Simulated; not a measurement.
# Molecular dynamics of C$_{4}$H$_{5}$N (part 1 of 2)

- system: C$_{4}$H$_{5}$N, SMILES CC1=NC=C1
- method: RKS BLYP/def2-SVP

The geometry comes from this level: PBE0-D4/def2-TZVP. Figures and captions count atoms from 1; the log counts them from 0 in places.

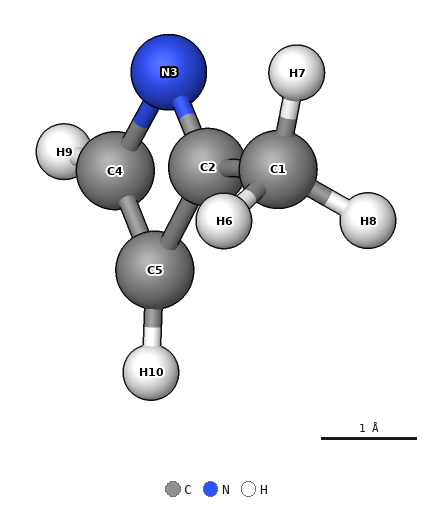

*The input geometry (ball-and-stick view, seen at a tilt; atoms are numbered from 1 in the order of the input).*

The input:
```yaml
crystal:
  periodic: [false, false, false]
  atoms:
    - {symbol: C, position_ang: [-1.010598, -0.899364, -0.816110]}
    - {symbol: C, position_ang: [-0.062185, -0.228842, 0.081072]}
    - {symbol: N, position_ang: [0.431849, -0.631882, 1.192235]}
    - {symbol: C, position_ang: [1.180734, 0.700025, 1.216192]}
    - {symbol: C, position_ang: [0.679163, 1.132563, 0.068112]}
    - {symbol: H, position_ang: [-1.908587, -0.285273, -0.942203]}
    - {symbol: H, position_ang: [-1.284220, -1.874863, -0.413422]}
    - {symbol: H, position_ang: [-0.568648, -1.019288, -1.810885]}
    - {symbol: H, position_ang: [1.863646, 1.044064, 1.982368]}
    - {symbol: H, position_ang: [0.762042, 2.011558, -0.554459]}
basis:
  gaussian: {orbitals: def2-SVP}
hamiltonian: {xc: {name: BLYP}}
md: {timestep: 1 fs, n_steps: 30, ensemble: nvt_langevin, temperature: 300, initial_velocities: maxwell_boltzmann, friction: 0.01, seed: 353}
```

Machine: 2 threads of Arm Neoverse V1, 23 GiB of memory available, shared host.

Launch command:
```bash
dft run in.yaml --threads 2 --pin off --events-out ev --progress --plain --max-ram 4352MiB
```

Output:
```
Functional definition: BLYP
  name "BLYP"
  cite "Becke, Phys. Rev. A 38, 3098 (1988) doi:10.1103/PhysRevA.38.3098"
  cite "Lee, Yang & Parr, Phys. Rev. B 37, 785 (1988) doi:10.1103/PhysRevB.37.785"
  parameter beta = 0.0042
  parameter a = 0.04918
  parameter b = 0.132
  parameter c = 0.2533
  parameter d = 0.349
  exchange = b88_x(beta = beta)
  correlation = lyp_c(a = a, b = b, c = c, d = d)
1094 factors; their error is unknown
mean field evaluation 1: about -5698.9596 eV, gradient 6.3e1 eV
mean field evaluation 2: about -5684.5178 eV, gradient 9.5e1 eV
mean field evaluation 4: about -5709.1747 eV, gradient 3.7e0 eV
mean field evaluation 8: about -5709.2126 eV, gradient 3.0e-1 eV
mean field evaluation 16: about -5709.1331 eV, gradient 5.0e-3 eV
mean field -5709.13305246 eV, -209.8067698887 hartree, gradient 4.3e-5 eV, S^2 0.000000; 0 other end points of the search recorded, 0 dependent functions left out
the calculation of the forces begins
reference -5709.13333674 eV, -209.8067803356 hartree; 18, 18 occupied and 77, 77 virtual orbitals, 1094 factors
md step     0: t =     0.00 fs  T =   270.0 K  F+E_penalty+E_count = -5709.13305246 eV  E_kin = 0.349002 eV  (30 SCF iters)
these checks for a lower state are left out or cut short: starts, cluster_reference, orbital_swaps, neighbouring_geometries, increment
1094 factors; their error is unknown
mean field -5709.10331103 eV, -209.8056769111 hartree, gradient 2.2e-5 eV, S^2 0.000000; 0 other end points of the search recorded, 0 dependent functions left out
the calculation of the forces begins
reference -5709.10359521 eV, -209.8056873547 hartree; 18, 18 occupied and 77, 77 virtual orbitals, 1094 factors
md step     1: t =     1.00 fs  T =   252.1 K  F+E_penalty+E_count = -5709.10331103 eV  E_kin = 0.325901 eV  (33 SCF iters)
[... from here on the SCF iterations and repeated set-up lines of each step are left out, up to the last step ...]
md step     2: t =     2.00 fs  T =   214.2 K  F+E_penalty+E_count = -5709.05152462 eV  E_kin = 0.276858 eV  (33 SCF iters)
md step     3: t =     3.00 fs  T =   192.0 K  F+E_penalty+E_count = -5709.02365682 eV  E_kin = 0.248141 eV  (33 SCF iters)
md step     4: t =     4.00 fs  T =   207.5 K  F+E_penalty+E_count = -5709.01795638 eV  E_kin = 0.268212 eV  (33 SCF iters)
md step     5: t =     5.00 fs  T =   211.3 K  F+E_penalty+E_count = -5709.02143141 eV  E_kin = 0.273109 eV  (33 SCF iters)
md step     6: t =     6.00 fs  T =   224.4 K  F+E_penalty+E_count = -5709.02594611 eV  E_kin = 0.290023 eV  (34 SCF iters)
md step     7: t =     7.00 fs  T =   240.5 K  F+E_penalty+E_count = -5709.02178451 eV  E_kin = 0.310871 eV  (34 SCF iters)
md step     8: t =     8.00 fs  T =   247.1 K  F+E_penalty+E_count = -5709.01424404 eV  E_kin = 0.319423 eV  (34 SCF iters)
md step     9: t =     9.00 fs  T =   252.0 K  F+E_penalty+E_count = -5709.02756209 eV  E_kin = 0.325783 eV  (32 SCF iters)
md step    10: t =    10.00 fs  T =   257.0 K  F+E_penalty+E_count = -5709.05396241 eV  E_kin = 0.332143 eV  (33 SCF iters)
md step    11: t =    11.00 fs  T =   241.9 K  F+E_penalty+E_count = -5709.04923421 eV  E_kin = 0.312704 eV  (34 SCF iters)
md step    12: t =    12.00 fs  T =   232.0 K  F+E_penalty+E_count = -5709.00434228 eV  E_kin = 0.299933 eV  (34 SCF iters)
md step    13: t =    13.00 fs  T =   199.3 K  F+E_penalty+E_count = -5708.97025956 eV  E_kin = 0.257567 eV  (34 SCF iters)
md step    14: t =    14.00 fs  T =   218.2 K  F+E_penalty+E_count = -5708.98861382 eV  E_kin = 0.282026 eV  (34 SCF iters)
md step    15: t =    15.00 fs  T =   231.4 K  F+E_penalty+E_count = -5709.01528635 eV  E_kin = 0.299045 eV  (33 SCF iters)
md step    16: t =    16.00 fs  T =   241.7 K  F+E_penalty+E_count = -5709.01276969 eV  E_kin = 0.312473 eV  (34 SCF iters)
md step    17: t =    17.00 fs  T =   239.8 K  F+E_penalty+E_count = -5708.97933443 eV  E_kin = 0.310004 eV  (33 SCF iters)
md step    18: t =    18.00 fs  T =   230.0 K  F+E_penalty+E_count = -5708.93590497 eV  E_kin = 0.297352 eV  (52 SCF iters)
md step    19: t =    19.00 fs  T =   211.6 K  F+E_penalty+E_count = -5708.91686149 eV  E_kin = 0.273481 eV  (33 SCF iters)
md step    20: t =    20.00 fs  T =   234.6 K  F+E_penalty+E_count = -5708.94271968 eV  E_kin = 0.303265 eV  (34 SCF iters)
md step    21: t =    21.00 fs  T =   258.6 K  F+E_penalty+E_count = -5708.98158596 eV  E_kin = 0.334317 eV  (34 SCF iters)
md step    22: t =    22.00 fs  T =   247.8 K  F+E_penalty+E_count = -5708.98727761 eV  E_kin = 0.320309 eV  (34 SCF iters)
md step    23: t =    23.00 fs  T =   221.2 K  F+E_penalty+E_count = -5708.96113204 eV  E_kin = 0.285894 eV  (34 SCF iters)
md step    24: t =    24.00 fs  T =   205.4 K  F+E_penalty+E_count = -5708.95500308 eV  E_kin = 0.265556 eV  (33 SCF iters)
md step    25: t =    25.00 fs  T =   226.7 K  F+E_penalty+E_count = -5708.97645448 eV  E_kin = 0.293040 eV  (34 SCF iters)
md step    26: t =    26.00 fs  T =   241.5 K  F+E_penalty+E_count = -5708.98965402 eV  E_kin = 0.312196 eV  (33 SCF iters)
md step    27: t =    27.00 fs  T =   196.4 K  F+E_penalty+E_count = -5708.96677101 eV  E_kin = 0.253910 eV  (33 SCF iters)
md step    28: t =    28.00 fs  T =   168.5 K  F+E_penalty+E_count = -5708.93836755 eV  E_kin = 0.217757 eV  (33 SCF iters)
md step    29: t =    29.00 fs  T =   165.5 K  F+E_penalty+E_count = -5708.93485562 eV  E_kin = 0.213916 eV  (33 SCF iters)
these checks for a lower state are left out or cut short: starts, cluster_reference, orbital_swaps, neighbouring_geometries, increment
1094 factors; their error is unknown
mean field evaluation 256: about -5708.9476 eV, gradient 1.3e-5 eV
mean field -5708.94755068 eV, -209.7999528238 hartree, gradient 1.3e-5 eV, S^2 0.000000; 0 other end points of the search recorded, 0 dependent functions left out
the calculation of the forces begins
reference -5708.94784523 eV, -209.7999636483 hartree; 18, 18 occupied and 77, 77 virtual orbitals, 1094 factors
1094 factors; their error is unknown
mean field -5708.94755068 eV, -209.7999528238 hartree, gradient 2.3e-5 eV, S^2 0.000000; 1 other end points of the search recorded, 0 dependent functions left out
the calculation of the forces begins
reference -5708.94784523 eV, -209.7999636483 hartree; 18, 18 occupied and 77, 77 virtual orbitals, 1094 factors
md step    30: t =    30.00 fs  T =   172.1 K  F+E_penalty+E_count = -5708.94755068 eV  E_kin = 0.222500 eV  (52 SCF iters)
```

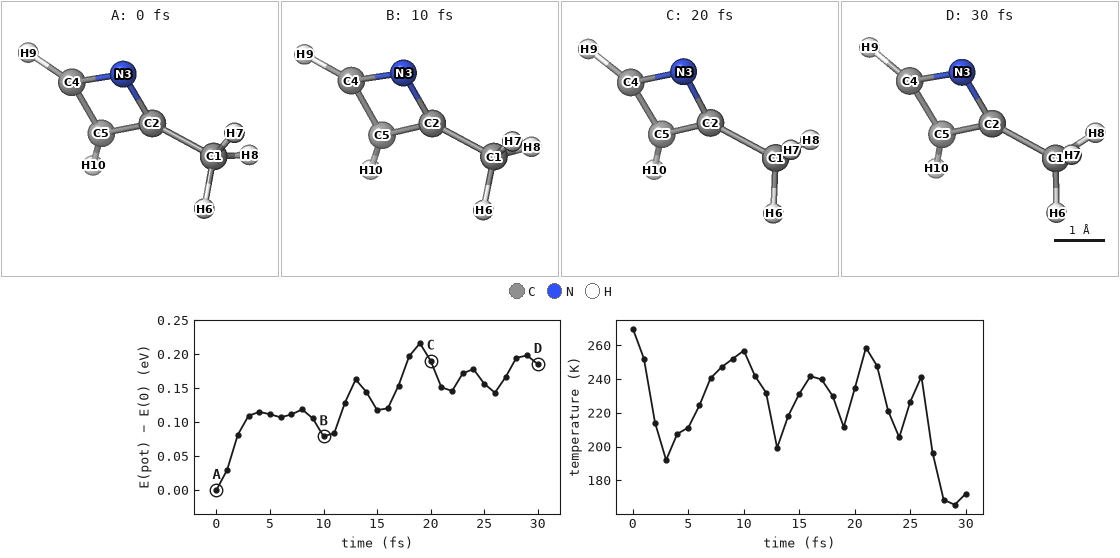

*Frames of the molecular dynamics (ball-and-stick, seen at a tilt) above the curves, on which the letters mark them.*

The trajectory kept here has 31 frames over 30 fs. The temperature starts at 270 K, ranges from 165 to 270 K and averages 218 K over the second half. The potential energy ends 0.186 eV above its first value. After an unweighted best fit of the last frame on the first, the root-mean-square displacement is 0.27 Å.

```
Total energy: -5708.94784523 eV, -209.7999636483 hartree
Atom 0 at    -1.113725    -0.860080    -0.790044 Å, force     0.050028     0.860451    -0.556234 eV/Å
Atom 1 at    -0.124055    -0.238754     0.144203 Å, force     0.235179     0.786378    -0.167883 eV/Å
Atom 2 at     0.582201    -0.647427     1.154203 Å, force    -0.411549    -1.254201     0.525628 eV/Å
Atom 3 at     1.271379     0.739084     1.177699 Å, force    -0.092137     0.748932    -1.565241 eV/Å
Atom 4 at     0.551984     1.168368     0.096026 Å, force     0.508422    -0.118664     1.124474 eV/Å
Atom 5 at    -1.840720    -0.122378    -1.271755 Å, force     0.813063    -0.470713     0.513204 eV/Å
Atom 6 at    -1.679116    -1.659495    -0.362839 Å, force    -0.772212    -0.949179     0.925477 eV/Å
Atom 7 at    -0.557715    -1.374044    -1.593148 Å, force     0.229530     0.154316    -0.466266 eV/Å
Atom 8 at     2.177215     1.095802     1.726462 Å, force    -0.633631    -0.336419     0.016340 eV/Å
Atom 9 at     0.473178     2.058334    -0.513381 Å, force     0.073307     0.579099    -0.349500 eV/Å
Dipole moment:    -0.134681     0.222112    -0.377683 e Å
```

Trajectory as extended XYZ (Å, eV, eV/Å), 31 frames, from step=0 to step=30:
```
10
Properties=species:S:1:pos:R:3:forces:R:3 step=0 time_fs=0.0 energy=-5709.13305 temperature=270.0
C    -1.0106   -0.8994   -0.8161   -0.0038  -0.0058  -0.0018
C    -0.0622   -0.2288    0.0811   -0.4431   0.0003  -0.6865
N     0.4318   -0.6319    1.1922    0.1546  -0.9964   1.0889
C     1.1807    0.7000    1.2162    0.5112   0.0852   0.7213
C     0.6792    1.1326    0.0681   -0.1976   0.4965  -0.7311
H    -1.9086   -0.2853   -0.9422   -0.4847   0.2912  -0.1138
H    -1.2842   -1.8749   -0.4134   -0.1560  -0.5090   0.1906
H    -0.5686   -1.0193   -1.8109    0.1792  -0.0728  -0.5433
H     1.8636    1.0441    1.9824    0.3876   0.1866   0.4418
H     0.7620    2.0116   -0.5545    0.0526   0.5243  -0.3661
10
Properties=species:S:1:pos:R:3:forces:R:3 step=1 time_fs=1.0 energy=-5709.10331 temperature=252.1
C    -1.0078   -0.8919   -0.8123    0.0982  -0.9900  -0.6612
C    -0.0694   -0.2354    0.0840   -0.0437   0.3908  -0.5787
N     0.4341   -0.6328    1.1909    0.2698  -1.0189   1.2243
C     1.1879    0.7013    1.2099    0.0386  -0.3176   0.4981
C     0.6757    1.1326    0.0728   -0.3939   0.8382  -1.3726
H    -1.8922   -0.2756   -0.9376   -0.7457   0.4833  -0.2504
H    -1.3062   -1.8801   -0.4192   -0.0195  -0.0845   0.1047
H    -0.5545   -1.0459   -1.8249   -0.1181   0.1396   0.1469
H     1.8494    1.0506    1.9650    0.8815   0.3970   0.9716
H     0.7483    2.0229   -0.5583    0.0329   0.1621  -0.0828
10
Properties=species:S:1:pos:R:3:forces:R:3 step=2 time_fs=2.0 energy=-5709.05152 temperature=214.2
C    -1.0054   -0.8851   -0.8089   -0.1178  -1.7388  -1.1777
C    -0.0767   -0.2409    0.0874    0.3523   0.7271  -0.4219
N     0.4363   -0.6344    1.1905    0.3631  -0.9980   1.2928
C     1.1957    0.7019    1.2034   -0.1860  -0.5514   0.5002
C     0.6721    1.1333    0.0763   -0.5470   1.1304  -1.8918
H    -1.8838   -0.2592   -0.9327   -0.7231   0.4623  -0.3479
H    -1.3261   -1.8862   -0.4231    0.1125   0.3331   0.0175
H    -0.5399   -1.0710   -1.8350   -0.3602   0.3491   0.6590
H     1.8438    1.0607    1.9555    1.0903   0.4707   1.1842
H     0.7369    2.0347   -0.5638    0.0158  -0.1846   0.1857
10
Properties=species:S:1:pos:R:3:forces:R:3 step=3 time_fs=3.0 energy=-5709.02366 temperature=192.0
C    -1.0031   -0.8795   -0.8060   -0.6802  -2.0965  -1.5375
C    -0.0833   -0.2452    0.0907    0.7243   0.9882  -0.2210
N     0.4384   -0.6376    1.1910    0.4301  -0.9008   1.2636
C     1.2032    0.7022    1.1973   -0.0771  -0.5243   0.8209
C     0.6678    1.1356    0.0775   -0.6230   1.1555  -2.0596
H    -1.8833   -0.2351   -0.9306   -0.3872   0.1971  -0.3766
H    -1.3446   -1.8907   -0.4254    0.2183   0.6715  -0.0474
H    -0.5295   -1.0927   -1.8390   -0.5016   0.5158   0.9427
H     1.8473    1.0750    1.9580    0.8900   0.3267   0.9200
H     0.7264    2.0439   -0.5642    0.0064  -0.3331   0.2950
10
Properties=species:S:1:pos:R:3:forces:R:3 step=4 time_fs=4.0 energy=-5709.01796 temperature=207.5
C    -1.0013   -0.8754   -0.8040   -1.3374  -2.0635  -1.7807
C    -0.0893   -0.2491    0.0938    1.0850   1.2051   0.0393
N     0.4406   -0.6422    1.1928    0.4625  -0.7348   1.1282
C     1.2108    0.7025    1.1919    0.1516  -0.3329   1.2209
C     0.6628    1.1392    0.0769   -0.6222   0.8659  -1.8492
H    -1.8867   -0.2081   -0.9334    0.0593  -0.1600  -0.3531
H    -1.3613   -1.8871   -0.4270    0.2571   0.7879  -0.0537
H    -0.5242   -1.1085   -1.8367   -0.5433   0.6155   1.0289
H     1.8582    1.0926    1.9670    0.4804   0.0559   0.4055
H     0.7145    2.0482   -0.5573    0.0070  -0.2391   0.2138
10
Properties=species:S:1:pos:R:3:forces:R:3 step=5 time_fs=5.0 energy=-5709.02143 temperature=211.3
C    -1.0010   -0.8730   -0.8032   -1.8567  -1.7046  -1.8299
C    -0.0944   -0.2522    0.0969    1.3880   1.3607   0.2936
N     0.4424   -0.6477    1.1955    0.4669  -0.5333   0.9287
C     1.2190    0.7030    1.1875    0.3165  -0.0669   1.4819
C     0.6572    1.1428    0.0742   -0.5209   0.3612  -1.3269
H    -1.8893   -0.1814   -0.9405    0.4388  -0.4860  -0.3091
H    -1.3751   -1.8731   -0.4265    0.1994   0.6496   0.0044
H    -0.5236   -1.1200   -1.8260   -0.4848   0.6394   0.8972
H     1.8728    1.1118    1.9789    0.0443  -0.2399  -0.1429
H     0.7019    2.0494   -0.5457    0.0086   0.0198   0.0030
10
Properties=species:S:1:pos:R:3:forces:R:3 step=6 time_fs=6.0 energy=-5709.02595 temperature=224.4
C    -1.0020   -0.8726   -0.8035   -2.2061  -1.0360  -1.5768
C    -0.0976   -0.2534    0.1000    1.5499   1.3856   0.4764
N     0.4445   -0.6537    1.1989    0.4445  -0.3046   0.6817
C     1.2267    0.7035    1.1845    0.3662   0.2390   1.5158
C     0.6513    1.1467    0.0695   -0.3203  -0.2660  -0.5827
H    -1.8893   -0.1579   -0.9518    0.7040  -0.7415  -0.2452
H    -1.3866   -1.8522   -0.4250    0.0581   0.3057   0.1238
H    -0.5289   -1.1244   -1.8053   -0.2831   0.5533   0.4699
H     1.8884    1.1302    1.9894   -0.3186  -0.4970  -0.5945
H     0.6893    2.0502   -0.5325    0.0054   0.3614  -0.2685
10
Properties=species:S:1:pos:R:3:forces:R:3 step=7 time_fs=7.0 energy=-5709.02178 temperature=240.5
C    -1.0045   -0.8741   -0.8050   -2.3093  -0.1065  -1.0671
C    -0.0989   -0.2523    0.1031    1.5604   1.2554   0.5740
N     0.4470   -0.6606    1.2023    0.4023  -0.0420   0.3873
C     1.2340    0.7040    1.1832    0.2173   0.5106   1.2178
C     0.6444    1.1515    0.0638   -0.0331  -0.8599   0.2434
H    -1.8837   -0.1405   -0.9661    0.8036  -0.8777  -0.1868
H    -1.3968   -1.8264   -0.4243   -0.1714  -0.2426   0.3252
H    -0.5381   -1.1249   -1.7801    0.0427   0.3761  -0.1939
H     1.9020    1.1429    1.9934   -0.5083  -0.6391  -0.8188
H     0.6745    2.0556   -0.5207   -0.0043   0.6258  -0.4811
10
Properties=species:S:1:pos:R:3:forces:R:3 step=8 time_fs=8.0 energy=-5709.01424 temperature=247.1
C    -1.0093   -0.8756   -0.8075   -2.1141   0.7603  -0.4412
C    -0.0985   -0.2494    0.1062    1.4415   1.0267   0.5736
N     0.4497   -0.6676    1.2054    0.3607   0.2182   0.1004
C     1.2414    0.7049    1.1842   -0.1340   0.6952   0.6143
C     0.6367    1.1563    0.0582    0.3238  -1.1676   0.9469
H    -1.8708   -0.1306   -0.9805    0.6943  -0.8399  -0.1680
H    -1.4089   -1.8000   -0.4200   -0.4183  -0.8104   0.5303
H    -0.5463   -1.1256   -1.7576    0.3784   0.1638  -0.8623
H     1.9124    1.1486    1.9886   -0.5059  -0.6476  -0.7913
H     0.6597    2.0690   -0.5133   -0.0265   0.6012  -0.5027
10
Properties=species:S:1:pos:R:3:forces:R:3 step=9 time_fs=9.0 energy=-5709.02756 temperature=252.0
C    -1.0156   -0.8756   -0.8093   -1.6911   1.0535   0.1385
C    -0.0973   -0.2457    0.1104    1.2380   0.7647   0.4758
N     0.4531   -0.6743    1.2081    0.3330   0.4503  -0.1229
C     1.2484    0.7065    1.1866   -0.6307   0.7282  -0.1829
C     0.6293    1.1601    0.0534    0.6648  -1.0855   1.3778
H    -1.8499   -0.1293   -0.9960    0.3518  -0.5864  -0.1911
H    -1.4257   -1.7809   -0.4067   -0.5170  -1.0309   0.5738
H    -0.5508   -1.1274   -1.7429    0.5983  -0.0264  -1.2534
H     1.9192    1.1466    1.9737   -0.2965  -0.5096  -0.5044
H     0.6466    2.0887   -0.5131   -0.0505   0.2421  -0.3112
10
Properties=species:S:1:pos:R:3:forces:R:3 step=10 time_fs=10.0 energy=-5709.05396 temperature=257.0
C    -1.0229   -0.8744   -0.8097   -0.9908   0.5514   0.4710
C    -0.0955   -0.2415    0.1156    0.9702   0.4897   0.3099
N     0.4565   -0.6811    1.2100    0.3350   0.6618  -0.2763
C     1.2546    0.7091    1.1885   -1.2058   0.5608  -1.0024
C     0.6229    1.1624    0.0503    0.9238  -0.7437   1.5494
H    -1.8233   -0.1355   -1.0118   -0.2296  -0.1012  -0.2740
H    -1.4463   -1.7738   -0.3871   -0.3951  -0.7881   0.3894
H    -0.5473   -1.1291   -1.7404    0.5644  -0.1140  -1.1189
H     1.9229    1.1360    1.9537    0.0940  -0.2374  -0.0270
H     0.6338    2.1111   -0.5173   -0.0660  -0.2793  -0.0210
```

Cost: the run behind this (10 atoms in its input) took 46 s (wall time) on 2 threads of Arm Neoverse V1. The machine was shared, so the time is rough. The program was a development build.
